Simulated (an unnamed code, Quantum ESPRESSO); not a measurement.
Consider CsH, space group Pm-3m.

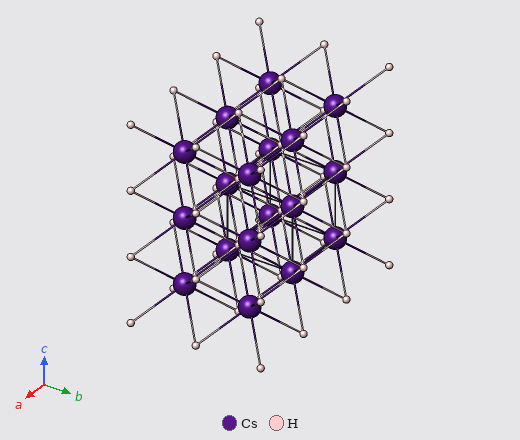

The structure (caesium purple, hydrogen pink). 2×1×2 cells are drawn. Some periodic images of atoms are drawn too.

```xyz
2
Lattice="3.6248 0.0000 0.0000 0.0000 3.6248 0.0000 0.0000 0.0000 3.6248" Properties=species:S:1:pos:R:3 pbc="T T T"
Cs    0.0000    0.0000    0.0000
H     1.8124    1.8124    1.8124
```

Level of theory: DFT LDA, scalar-relativistic, plane waves, PseudoDojo norm-conserving pseudopotentials, in the unnamed code. Run with cutoff 1006.82 eV, 6×6×6 k-mesh, fixed occupations.

No LO-TO term; unit eigenvectors of the mass-weighted matrix.

Question: What does the calculation give for the vibrational modes at Γ?

2 atoms give 6 modes, of which three are translations at zero and 3 are optical. In the optical mode the centre of mass rests, so H takes the share M(Cs)/(M(H) + M(Cs)) = 99 % of the kinetic energy. The highest mode in this list at Γ lies at 424.4 cm⁻¹.

Modes at Γ, with each element's share of the kinetic energy:

| mode | frequency (cm⁻¹) | symmetry | Cs % | H % |
| --- | --- | --- | --- | --- |
| 1 | 0.0 | T1u | 99 | 1 |
| 2 | 0.0 | T1u | 99 | 1 |
| 3 | 0.0 | T1u | 99 | 1 |
| 4 | 424.4 | T1u | 1 | 99 |
| 5 | 424.4 | T1u | 1 | 99 |
| 6 | 424.4 | T1u | 1 | 99 |

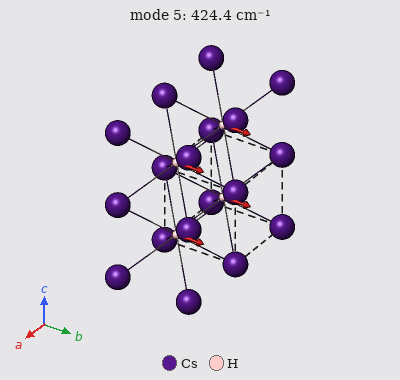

Displacement patterns of mode 5 at Γ; arrows are exaggerated. 2×1×2 cells are drawn.

Measured cost: 60 s on 2 threads of Intel Xeon 6975P-C (Granite Rapids), shared host (unnamed code, DFPT phonons and Raman tensors, LDA, CsH, 2 atoms, k-mesh 6×6×6, cutoff 1006.8 eV).

[Host names and launcher messages were left out of these logs when they were recorded.]

[Logs are printed without paths, hosts, clocks, repeated set-up lines and the standing remarks that a program may print on its own settings, such as how far it seeks lower states.]

[Hosts, paths, dates, database ids (printed as entryN), source tags and the programs' standing remarks are cut or masked in the printed files.]

[This study's Quantum ESPRESSO runs used version 7.5.]
